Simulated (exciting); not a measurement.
The Rb L₃ edge of atom 1 in RbBr, space group Pm-3m, with 8 Br at 3.57 Å (cubic, site symmetry m-3m), was computed at 2 levels: exchange and screened direct term (singlet BSE) and independent particles. Common settings: exciting, all-electron LAPW+lo, LDA, 3×3×3 shifted k points, 31 conduction bands, |G+q| up to 3 bohr⁻¹ (2 in the exchange term), full RPA screening with nempty = 56, Lorentzian half width 0.64 eV.

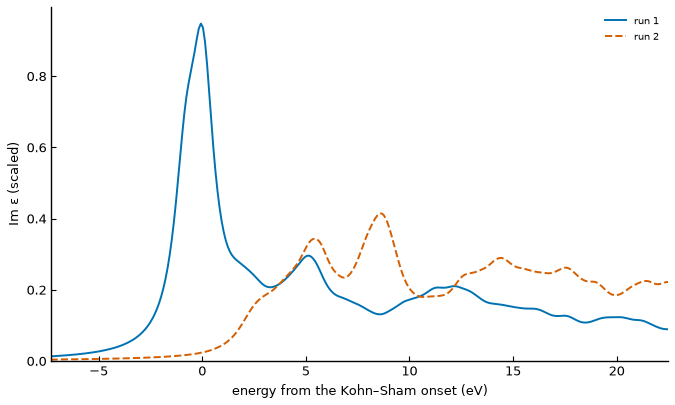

Energy from the Kohn–Sham onset, core level to the lowest empty state found on the meshes used; all runs on one relative scale.

Which run is which, and why?

Run 1: exchange and screened direct term (singlet BSE); highest local maximum in the window at -0.1 eV. Run 2: independent particles; highest local maximum in the window at 8.7 eV. The attractive direct term pulls weight down: the curves pass 0.14 at -2.2 and 2.3 eV in the order of the runs. Fine structure above the first lines is partly noise of the 27-point mesh.

Wall times in the study that this comes from, which may hold more runs than are used here (exciting, LDA, LAPW, RbBr, 2 atoms), on shared hosts:

| run | k-mesh | empty bands | hardware | runs | wall time |
| --- | --- | --- | --- | --- | --- |
| SCF | 4×4×4 | – | 4 MPI ranks of Intel Xeon at 2.70GHz | 2 | 26 to 30 s each |
| core-level BSE | 3×3×3 | 31 | 4 MPI ranks of Intel Xeon at 2.70GHz | 1 | 9.6 min |
| independent-particle core spectrum, from stored matrix elements | 3×3×3 | 31 | 4 threads of Intel Xeon at 2.70GHz | 1 | 3 s |

Each time is that of one step. Some steps read the files of earlier runs, which need not all be listed here.

[Hosts, paths, dates, database ids (printed as entryN), source tags and the programs' standing remarks are cut or masked in the printed files.]
